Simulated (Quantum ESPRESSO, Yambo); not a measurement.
# Quasiparticle gap of TiO2 (Anatase) in Yambo, part 3 of 3

How does a plane-wave GW calculation on TiO2 (Anatase) run from the first input to the gap?

Quantum ESPRESSO 7.5 and Yambo 5.3.0; PBE and many-body steps on it, plane waves. Known limits of the many-body steps: not at the basis limit.

So far. Step 3 (Bands along the symmetry lines): The gap is 2.141 eV, −0.045 eV from the run before at this level. Step 4 (Empty states on the mesh, 4×4×4 mesh, 78 bands): On this mesh the gap is 2.189 eV.

### 5. Conversion and set-up

This step: Yambo 5.3.0; conversion and set-up on PBE, plane waves, norm-conserving pseudopotentials.

The states are converted to the many-body program's format and the q mesh is built.

Command:

```sh
> (cd o/x.save; p2y > p2y.log; mv SAVE ../..); yambo > setup.log
```

Output:

```text
 Yambo, version 5.3.0

 [02] CORE Variables Setup
 =========================

  [02.01] Unit cells
  ==================

  Cell kind             :  Unknown
  Atoms in the cell     :  Ti  O
  number of Ti atoms    :  2
  number of O  atoms    :   4

  List of atomic masses
  Mass of Ti    :  47.86700
  Mass of O     :  15.99900

  List of atomic coordinates    : [cc]
  Ti1       :  0.000000  0.000000  0.000000  order 1
  Ti2       :  0.000000  3.575551  4.494997  order 2
  O1       :  0.69697E-16  0.69697E-16   3.7416      order 3
  O2       :  0.28629E-15   3.5756       8.2366      order 4
  O3       : -0.28629E-15   3.5756      0.75336      order 5
  O4       : -0.14356E-16 -0.14356E-16   14.238      order 6

  Alat factors          :  8.989994  8.989994  8.989994 [a.u.]
  Direct lattice volume :  459.7326 [a.u.]
  Direct lattice vectors:  A[ 1 ]  A[ 2 ]  A[ 3 ]
   A[ 1 ]: -0.397726  0.397726  1.000000  [iru]
  -3.575551  3.575551  8.989994  [cc]
   A[ 2 ]:  0.397726 -0.397726  1.000000  [iru]
   3.575551 -3.575551  8.989994  [cc]
   A[ 3 ]:  0.397726  0.397726 -1.000000  [iru]
   3.575551  3.575551 -8.989994  [cc]

  Recip. lattice volume :  0.539553 [a.u.]
  Recip. lattice vectors:  B[ 1 ]  B[ 2 ]  B[ 3 ]
   B[ 1 ]:  0.94474E-17   1.2571      0.50000      [iku]
   0.66029E-17  0.87863      0.34945      [cc]
   B[ 2 ]:   1.2571      0.94474E-17  0.50000      [iku]
   0.87863      0.66029E-17  0.34945      [cc]
   B[ 3 ]:   1.2571       1.2571      0.52345E-17  [iku]
   0.87863      0.87863      0.36585E-17  [cc]

  [02.02] Symmetries
  ==================

  Inversion symmetry    : yes
  Spatial inversion     : no
  Inversion index       :   9
  K-space Time-reversal : yes
  Magnetic symmetries   : no
  Time-reversal derived K-space symmetries:   9  16
  Group table correct   : yes
  Symmetries units      :  [cc]

   [S  1]:   1.0000      0.13186E-16  0.59966E-16  0.13186E-16   1.0000      0.59966E-16  0.63239E-17 -0.21601E-17   1.0000
   [S  2]:  -1.0000     -0.13186E-16  0.59966E-16 -0.13186E-16  -1.0000      0.59966E-16 -0.63239E-17  0.21601E-17   1.0000
   [S  3]:  0.13186E-16   1.0000     -0.59966E-16   1.0000      0.13186E-16 -0.59966E-16 -0.21601E-17  0.63239E-17  -1.0000
[...]
[S  7]: -0.13186E-16   1.0000     -0.59966E-16  -1.0000      0.13186E-16 -0.59966E-16  0.21601E-17  0.63239E-17  -1.0000
   [S  8]:  0.13186E-16  -1.0000     -0.59966E-16   1.0000     -0.13186E-16 -0.59966E-16 -0.21601E-17 -0.63239E-17  -1.0000
   [S* 9]:  -1.0000     -0.13186E-16 -0.59966E-16 -0.13186E-16  -1.0000     -0.59966E-16 -0.63239E-17  0.21601E-17  -1.0000
   [S*10]:   1.0000      0.13186E-16 -0.59966E-16  0.13186E-16   1.0000     -0.59966E-16  0.63239E-17 -0.21601E-17  -1.0000
     [... 4 further rows ...]
   [S*15]:  0.13186E-16  -1.0000      0.59966E-16   1.0000     -0.13186E-16  0.59966E-16 -0.21601E-17 -0.63239E-17   1.0000
[...]
K [ 9]         [rlu]:  0.250000  0.250000 -0.250000
[...]
K [10]         [rlu]:  0.250000 -0.500000 -0.500000
[...]
K [11]         [rlu]:  0.250000 -0.250000  0.250000
[...]
K [12]         [rlu]:  0.250000 -0.250000 -0.500000
         WF components:   5132
  K [13]         [rlu]: -0.500000 -0.500000 -0.500000
         WF components:   5116

  [02.05] Energies & Occupations
  ==============================

  [X] === General ===
  [X] Electronic Temperature                        :  0.000000  0.000000 [eV K]
  [X] Bosonic    Temperature                        :  0.000000  0.000000 [eV K]
  [X] Finite Temperature mode                       : no
  [X] El. density                                   :  0.70458E+24 [cm-3]
  [X] Fermi Level                                   :  7.297607 [eV]

  [X] === Gaps and Widths ===
  [X] Conduction Band Min                           :  2.188734 [eV]
  [X] Valence Band Max                              :  0.000000 [eV]
  [X] Filled Bands                                  :  24
  [X] Empty Bands                                   :   25   78
  [X] Direct Gap                                    :  2.491719 [eV]
  [X] Direct Gap localized at k                     :   9
  [X] Indirect Gap                                  :  2.188734 [eV]
  [X] Indirect Gap between kpts                     :  3  1
  [X] Last valence band width                       :  0.810353 [eV]
  [X] 1st conduction band width                     :  1.464956 [eV]

  E @ K [ 1]:  [eV]
  -56.29835 -56.23732 -32.79079 -32.55099 -32.55099 -32.47863 -32.47863 -32.39384
[...]
occ @ K [ 1]
[...]
E @ K [ 2]:  [eV]
[...]
occ @ K [ 2]
[...]
E @ K [ 3]:  [eV]
[...]
occ @ K [ 3]
[...]
E @ K [ 8]:  [eV]
[...]
occ @ K [ 8]
[...]
E @ K [ 9]:  [eV]
[...]
occ @ K [ 9]
[...]
E @ K [10]:  [eV]
[...]
occ @ K [10]
[...]
E @ K [11]:  [eV]
[...]
occ @ K [11]
[...]
E @ K [12]:  [eV]
[...]
occ @ K [12]
[...]
E @ K [13]:  [eV]
[...]
occ @ K [13]
[...]
0.000000  0.000000  0.000000  0.000000  0.000000  0.000000  0.000000  0.000000
   0.000000  0.000000  0.000000  0.000000  0.000000  0.000000  0.000000  0.000000

 [03] Transferred momenta grid and indexing
 ==========================================

 IBZ Q-points                                      :  13
 BZ  Q-points                                      :   64

 K/Q-points units:
 rlu = crystal or reduced units; cc = cartesian coordinates; iku = interal k-units

 Q [ 1]         [rlu]:  0.000000  0.000000  0.000000
 Q [ 2]         [rlu]:  0.55297E-17  0.72474E-16  0.25000
 Q [ 3]         [rlu]: -0.74239E-16 -0.81769E-16 -0.50000
[...]
Q [ 8]         [rlu]:  0.250000  0.250000  0.250000
 Q [ 9]         [rlu]:  0.250000  0.250000 -0.250000
 Q [10]         [rlu]:  0.250000  0.500000 -0.500000
 Q [11]         [rlu]:  0.250000 -0.250000  0.250000
 Q [12]         [rlu]:  0.250000  0.750000 -0.500000
 Q [13]         [rlu]:  0.500000  0.500000 -0.500000

  [03.01] X indexes
  =================

   [03.01.01] Sigma indexes
   ========================

 [06] Game Over & Game summary
```

### 6. Screening and self-energy, 4×4×4 mesh, 78 bands, screening to 95.2 eV

Now the one-shot GW correction: screening in the RPA, then the self-energy of the levels asked for.

This step: G0W0 on PBE, plane waves, norm-conserving pseudopotentials.

Contents of gw1.in:

```
HF_and_locXC
gw0
dyson
ppa
em1d
rim_cut
RandQpts= 1000000
RandGvec= 1 RL
EXXRLvcs= 76 Ry
VXCRLvcs= 304 Ry
Chimod= "HARTREE"
% BndsRnXp
 1 | 78 |
%
NGsBlkXp= 7 Ry
% LongDrXp
 1 | 1 | 1 |
%
% GbndRnge
 1 | 78 |
%
DysSolver= "n"
ExtendOut
PPAPntXp= 27.21138 eV
% QPkrange
 3 | 3 | 23 | 26 |
 1 | 1 | 23 | 26 |
 9 | 9 | 23 | 26 |
%
```

Command:

```sh
> OMP_NUM_THREADS=2 mpirun -n 4 yambo -F gw1.in -J gw1 -C gw1 > gw1.log
```

Output:

```text
 Yambo, version 5.3.0

 [02] CORE Variables Setup
 =========================

  [... cell, symmetries and grids as in the set-up ...]

  [02.05] Energies & Occupations
  ==============================

  [X] === General ===
  [X] Electronic Temperature                        :  0.000000  0.000000 [eV K]
  [X] Bosonic    Temperature                        :  0.000000  0.000000 [eV K]
  [X] Finite Temperature mode                       : no
  [X] El. density                                   :  0.70458E+24 [cm-3]
  [X] Fermi Level                                   :  7.297607 [eV]

  [X] === Gaps and Widths ===
  [X] Conduction Band Min                           :  2.188734 [eV]
  [X] Valence Band Max                              :  0.000000 [eV]
  [X] Filled Bands                                  :  24
  [X] Empty Bands                                   :   25   78
  [X] Direct Gap                                    :  2.491719 [eV]
  [X] Direct Gap localized at k                     :   9
  [X] Indirect Gap                                  :  2.188734 [eV]
  [X] Indirect Gap between kpts                     :  3  1
  [X] Last valence band width                       :  0.810353 [eV]
  [X] 1st conduction band width                     :  1.464956 [eV]

 [03] Transferred momenta grid and indexing
 ==========================================

 IBZ Q-points                                      :  13
 BZ  Q-points                                      :   64

 K/Q-points units:
 rlu = crystal or reduced units; cc = cartesian coordinates; iku = interal k-units

 Q [ 1]         [rlu]:  0.000000  0.000000  0.000000
 Q [ 2]         [rlu]:  0.55297E-17  0.72474E-16  0.25000
 Q [ 3]         [rlu]: -0.74239E-16 -0.81769E-16 -0.50000
 Q [ 4]         [rlu]:  0.79654E-16  0.25000     -0.51899E-16
 Q [ 5]         [rlu]:  0.22222E-16  0.25000      0.25000
 Q [ 6]         [rlu]:  0.15341E-16 -0.50000     -0.43097E-16
 Q [ 7]         [rlu]:  0.55054E-16 -0.50000      0.25000
 Q [ 8]         [rlu]:  0.250000  0.250000  0.250000
 Q [ 9]         [rlu]:  0.250000  0.250000 -0.250000
 Q [10]         [rlu]:  0.250000  0.500000 -0.500000
 Q [11]         [rlu]:  0.250000 -0.250000  0.250000
 Q [12]         [rlu]:  0.250000  0.750000 -0.500000
 Q [13]         [rlu]:  0.500000  0.500000 -0.500000

 [04] Coloumb potential Random Integration (RIM)
 ===============================================

  [04.01] RIM initialization
  ==========================

  * Diagonal components only detected *

  8 x (sBL volume)        :  0.067444 [a.u.]
  sBZ random points       :  1000000
  Points outside the sBZ  :   7996977
  RL volume               :  0.539553 [a.u.]
  Integrated volume       :  0.539757 [a.u.]

  [04.02] RIM integrals
  =====================

  Gamma point sphere radius             :  0.073836 [a.u.]
  Points outside the sphere             :   799394
  [Int_sBZ(q=0) 1/q^2]*(Vol_sBZ)^(-1/3) =:  7.652358
                                 should be <:  7.795600

  Summary of Coulomb integrals for non-metallic bands |Q|[au] RIM/Bare

  Q [1] 0.100000E-4 0.981625 * Q [9] 0.174727 0.937881
  Q [4] 0.236394 1.083228 * Q [2] 0.310643 1.077840
  Q [10] 0.341967 1.012968 * Q [13] 0.349454 0.985458
  Q [7] 0.356411 1.038488 * Q [11] 0.439316 1.030779
  Q [12] 0.467566 1.008593 * Q [6] 0.472788 1.022537
  Q [5] 0.498879 1.024690 * Q [3] 0.621287 1.017090
  Q [8] 0.645389 1.014060

 [05] Dipoles
 ============

  [05.01] Setup: observables and procedures
  =========================================

  [WARNING] [x,Vnl] slows the Dipoles computation. To neglect it rename the ns.kb_pp file

 [06] Dynamic Dielectric Matrix (PPA)
 ====================================

 [WR./gw1//ndb.pp]---------------------------------------------------------------
  Brillouin Zone Q/K grids (IBZ/BZ)                :   13   64   13   64
  RL vectors                                       :   7681 [WF]
  Coulomb cutoff potential                         : none
  Electronic Temperature                           :  0.000000 [K]
  Bosonic    Temperature                           :  0.000000 [K]
  PPA    diel. fun.  energies                      : Perdew, Burke & Ernzerhof(X)+Perdew, Burke & Ernzerhof(C)
  wavefunctions                                    : Perdew, Burke & Ernzerhof(X)+Perdew, Burke & Ernzerhof(C)
  Global Gauge                                     : length
  X matrix size                                    :  155
  X band range                                     :    1   78
  X e/h energy range                               : -1.000000 -1.000000 [eV]
  X Time ordering                                  : R
  X Hxc Kernel                                     : HARTREE
  X Drude frequency                                :  0.000000  0.000000
  X poles                                          :  100.0000 [o/o]
  RL vectors in the sum                            :   7681
  [r,Vnl] included                                 : yes
  Field direction                                  :  0.577350E-5  0.577350E-5  0.577350E-5
  BZ energy Double Grid                            : no
  BZ energy DbGd points                            : 0
  BZ Q point size factor                           : -1.000000
  X Optical Averaged directions                    : none

 [07] Local Exchange-Correlation + Non-Local Fock
 ================================================

 [VXC] Plane waves :   41149
 [EXS] Plane waves :   5133

 QP @ state[ 1 ] K range:  1  1
 QP @ state[ 1 ] b range:  23  26
 QP @ state[ 2 ] K range:  3  3
 QP @ state[ 2 ] b range:  23  26
 QP @ state[ 3 ] K range:   9   9
 QP @ state[ 3 ] b range:  23  26

 [xc] Functional : Perdew, Burke & Ernzerhof(X)+Perdew, Burke & Ernzerhof(C)
 [xc] LIBXC used to calculate xc functional
  PP Number of Atomic Species                      :  2
  NLCC RL compoments                               :   41149
  PP Number of Atomic Species                      :  2
  NLCC RL compoments                               :   41149

 [xc] E_xc :  -28.61520 [Ha]
      E_xc :  -57.23039 [Ry]

  Local XC kind (lXC) : Perdew, Burke & Ernzerhof(X)+Perdew, Burke & Ernzerhof(C)
  Non-Local XC kind (nlXC) : Hartree-Fock

  Corrections @ K [1] :  [eV]
 <23|nlXC|23> = -24.43083 -0.55710E-17 <23|lXC|23> = -19.55045  0.000000
 <24|nlXC|24> = -24.43086  0.38495E-18 <24|lXC|24> = -19.55046 -0.47204E-16
 <25|nlXC|25> = -11.85232  0.84260E-18 <25|lXC|25> = -19.33983  0.000000
 <26|nlXC|26> = -12.11493  0.11882E-18 <26|lXC|26> = -20.50591  0.000000

  Corrections @ K [3] :  [eV]
 <23|nlXC|23> = -24.82209  0.52406E-17 <23|lXC|23> = -20.08197  0.000000
 <24|nlXC|24> = -24.82207 -0.45964E-17 <24|lXC|24> = -20.08204  0.000000
 <25|nlXC|25> = -12.46789  0.89016E-20 <25|lXC|25> = -21.00715  0.37763E-15
 <26|nlXC|26> = -12.46790  0.76266E-19 <26|lXC|26> = -21.00717  0.18882E-15

  Corrections @ K [9] :  [eV]
 <23|nlXC|23> = -24.95267 -0.42858E-17 <23|lXC|23> = -20.28082  0.000000
 <24|nlXC|24> = -24.95265  0.64209E-17 <24|lXC|24> = -20.28082  0.18882E-15
 <25|nlXC|25> = -11.87755  0.22053E-18 <25|lXC|25> = -19.48806  0.000000
 <26|nlXC|26> = -12.06245  0.12075E-17 <26|lXC|26> = -20.30977  0.000000

 [08] Dyson equation: Newton solver
 ==================================

  [08.01] G0W0 (W PPA)
  ====================

  [  GW  ] Bands range     :    1   78
  [GW/PPA] G damping       :  0.100000 [eV]

  QP @ state[ 1 ] K range:  1  1
  QP @ state[ 1 ] b range:  23  26
  QP @ state[ 2 ] K range:  3  3
  QP @ state[ 2 ] b range:  23  26
  QP @ state[ 3 ] K range:   9   9
  QP @ state[ 3 ] b range:  23  26

   Sc/G bands                                       :    1   78
   Sc/G damping                                     :  0.100000 ev
   Sc bands terminator                              : no
   Sx RL components                                 :   5133

   QP @ state[ 1 ] K range                          :  1  1
   QP @ state[ 1 ] b range                          :  23  26
   QP @ state[ 2 ] K range                          :  3  3
   QP @ state[ 2 ] b range                          :  23  26
   QP @ state[ 3 ] K range                          :   9   9
   QP @ state[ 3 ] b range                          :  23  26
   GF energies kind                                 : Perdew, Burke & Ernzerhof(X)+Perdew, Burke & Ernzerhof(C)
   GF WF`s kind                                     : Perdew, Burke & Ernzerhof(X)+Perdew, Burke & Ernzerhof(C)
   Xs energies kind                                 : Perdew, Burke & Ernzerhof(X)+Perdew, Burke & Ernzerhof(C)
   Xs WF`s kind                                     : Perdew, Burke & Ernzerhof(X)+Perdew, Burke & Ernzerhof(C)

 [11] Game Over & Game summary
```

Numbers from this step:

```yaml
g0w0_gap_on_the_points_computed: 3.719 eV
starting_gap_on_the_mesh: 2.189 eV
k_of_the_valence_top: 0, 0, -0.5
k_of_the_conduction_bottom: 0, 0, 0
least_direct_g0w0_gap_on_the_computed_points: 4.043 eV
z_at_the_valence_top: 0.7601
z_at_the_conduction_bottom: 0.7812
```

The gap on the mesh goes from 2.19 eV to 3.72 eV, a correction of +1.53 eV.

Limits: finite bands, cutoff and mesh. v1 is the top filled band, c1 the lowest empty one. The levels before and after the correction (eV, zero at the valence-band top of each column):

|  | conduction bottom | valence top |
| --- | --- | --- |
| Kohn-Sham | 2.19 | 0.00 |
| G0W0 | 3.72 | 0.00 |

|  | level | energy (eV) |
| --- | --- | --- |
| Kohn-Sham | Γ v2-v1 | -0.429 |
| Kohn-Sham | Γ c1 | 2.189 |
| Kohn-Sham | Γ c2 | 2.935 |
| Kohn-Sham | (0 0 -0.5) v2-v1 | 0.000 |
| Kohn-Sham | (0 0 -0.5) c1-c2 | 3.429 |
| G0W0 | Γ v2-v1 | -0.513 |
| G0W0 | Γ c1 | 3.719 |
| G0W0 | Γ c2 | 4.655 |
| G0W0 | (0 0 -0.5) v2-v1 | 0.000 |
| G0W0 | (0 0 -0.5) c1-c2 | 5.236 |

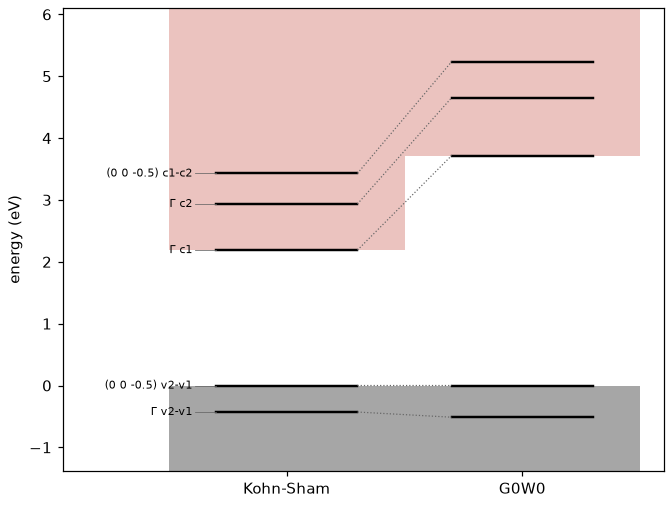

Levels before and after the correction. Shaded: valence and conduction bands.

### 7. Where the time went

Times are wall times on the hardware named with each run, good to a factor of about two.

| step | time | memory (GiB) |
| --- | --- | --- |
| ground state | 1.9 min | 0.94 |
| bands along the symmetry lines | 24 s | 0.66 |
| empty states on the mesh | 15 s | 0.6 |

### 8. Results

```yaml
pbe_gap: 2.14 eV, indirect
g0w0_gap_on_the_mesh: 3.72 eV
g0w0_gap_over_the_zone_rigid_shift: 3.67 eV
gw_settings: 4×4×4 mesh, 78 bands, screening to 95.2 eV, Godby-Needs plasmon pole
known_limits: not at the basis limit
```

What this shows: G0W0 moves the gap on the mesh from 2.19 eV to 3.72 eV (+1.53 eV), with Z of 0.76 and 0.78 at the edges. The mesh misses the band edges by 0.05 eV in all; a rigid shift gives 3.67 eV for the zone. Only 3 of the mesh's irreducible points were corrected, so a valley elsewhere could overtake. The dearest step here is «screening and self-energy». Against experiment, by G0W0@PBE: the direct gap of 4.04 eV lies +0.06 eV from the measured 3.98 eV (electronic, quoted 2020); the gap of 3.67 eV lies +0.47 eV from the measured 3.2 eV (optical, 2018); the gap of 3.67 eV lies +0.39 eV from the measured 3.28 eV (optical, 2018); the direct gap of 4.04 eV lies +0.17 eV from the measured 3.87 eV (direct, 2023); the gap of 3.67 eV lies +0.50 eV from the measured 3.17 eV (kind not stated, 2020). An exciton line or allowed optical edge lies below the quasiparticle gap by the binding energy; a forbidden edge can push the onset above it. The calculation has static nuclei and no excitons; a measured gap holds zero-point and thermal motion, which mostly lowers it. Bands and cutoff are finite, so the gap is not at the basis limit. The miss can reach some tenths of an eV and take either sign; the mesh is an error of its own. In the G0W0 run levels were corrected at 3 k points alone, so a gap called «on the mesh» is the least over those, and an edge elsewhere would be missed.

[Paths, hosts, dates, memory and timing lines, banners, echoed tables and standing remarks are left out of the program output.]

[Logs are printed without paths, hosts, clocks, repeated set-up lines and the standing remarks that a program may print on its own settings, such as how far it seeks lower states.]

[Runs of the session that timed out or met a known fault of the program may be left out.]

[Hosts, paths, dates, database ids (printed as entryN), source tags and the programs' standing remarks are cut or masked in the printed files.]
